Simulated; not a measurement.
# How the lattice of Ag takes up heat

Silver (Ag), cubic, space group Fm3̄m (No. 225); a = 4.147 Å. The phonons behind the curve were computed with PBE by density-functional perturbation theory on 4 × 4 × 4 wavevectors (a plane-wave cutoff of 420 eV and 20 × 20 × 20 k-points), at the computed lattice constants.

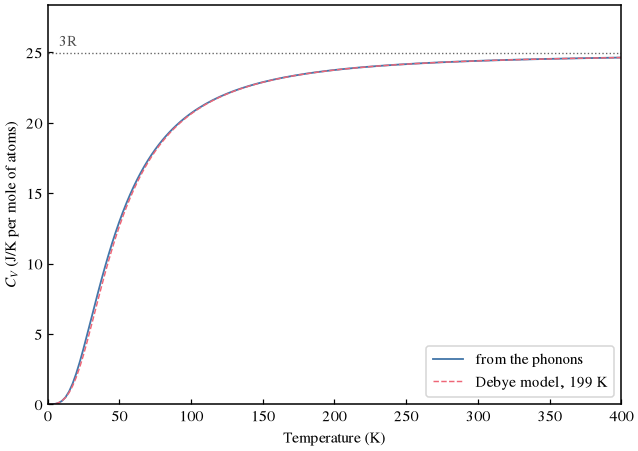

At 300 K the heat capacity is 24.4 J/K per mole of atoms, 98 % of the classical 3R = 24.9. It passes half of the classical value at 48 K. The highest phonon frequency is 158 cm⁻¹, which corresponds to 227 K: far below that temperature the stiffest modes are hardly excited. The dashed line is a Debye model with 199 K, taken from the second moment of the spectrum. It departs most near 32 K, where it is 0.5 J/K lower than the sum over the computed modes. All of this is harmonic, at constant volume.

Run time: 5.1 min on 4 threads of Arm Neoverse N1, shared host (DFPT phonons, PBE, Ag, 1 atom, k-mesh 20×20×20, cutoff 420 eV, q-mesh 4×4×4).
